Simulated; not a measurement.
# N vacancy in Al₃GaN₄: how the atoms around it move

An N vacancy in Al₃GaN₄, a crystal with space group Pm: charge state +2, in a supercell of 95 atoms whose total spin moment was set to 1 μB. The atoms were relaxed with PBEsol.

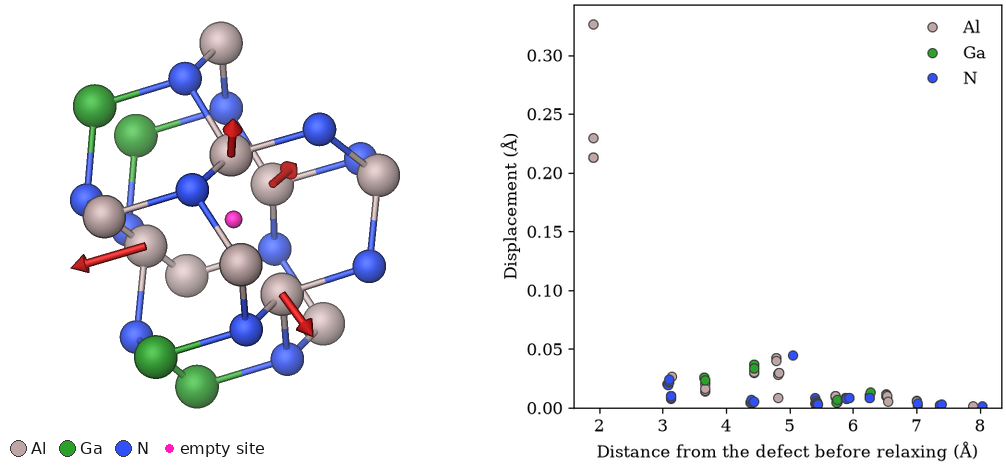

Left: the surroundings of the defect before relaxing, with arrows 5 times as long as the displacements. Right: how far each atom moves.

The nearest neighbours of the empty site are four Al. Their distance from it grows from 1.90 to 2.15 Å on average. They don't all do so alike: afterwards they lie between 2.12 and 2.23 Å away. The largest displacement is 0.33 Å; beyond 4.7 Å, half the shortest distance between a defect and its periodic image, no atom moves by more than 0.05 Å.

The run (relaxation of atoms, PBEsol, spin-polarised, Al36Ga12N47, 95 atoms, charge +2, k-mesh 1×1×1, cutoff 420 eV) took 4.5 min on 4 threads of Arm Neoverse V1, shared host.
